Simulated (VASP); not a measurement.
# Band structure of KI, by element

KI, cubic, space group Fm3̄m (No. 225), with a = 7.049 Å. An HSE06 calculation with spin–orbit coupling by VASP (a plane-wave cutoff of 350 eV and 4 × 4 × 4 k-points). The size of the dots shows how much of each state lies on each element, as shares of the weight projected on atoms.

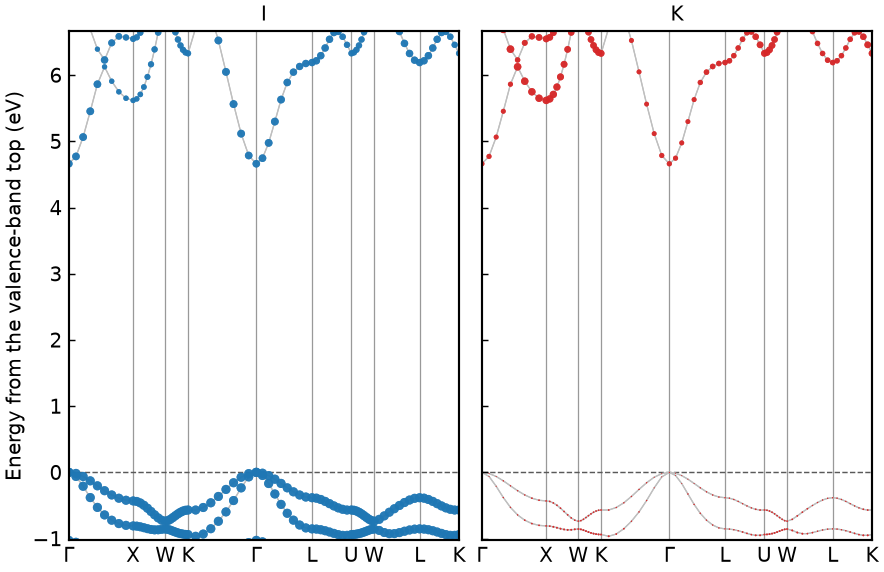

At the valence-band top, at Γ, nearly all of the weight lies on I. At the conduction-band bottom, at Γ, 68 % of the weight lies on I and 32 % on K. Both band edges lie at Γ on this path. The smallest gap on the path, 4.66 eV, is a vertical one to within 0.01 eV.

Cost of the run (VASP, SCF and bands, HSE06, spin-orbit, KI, 2 atoms, k-mesh 4×4×4, cutoff 350 eV): 19 min of wall time on 4 MPI ranks of Intel Xeon 6975P-C (Granite Rapids), shared host.
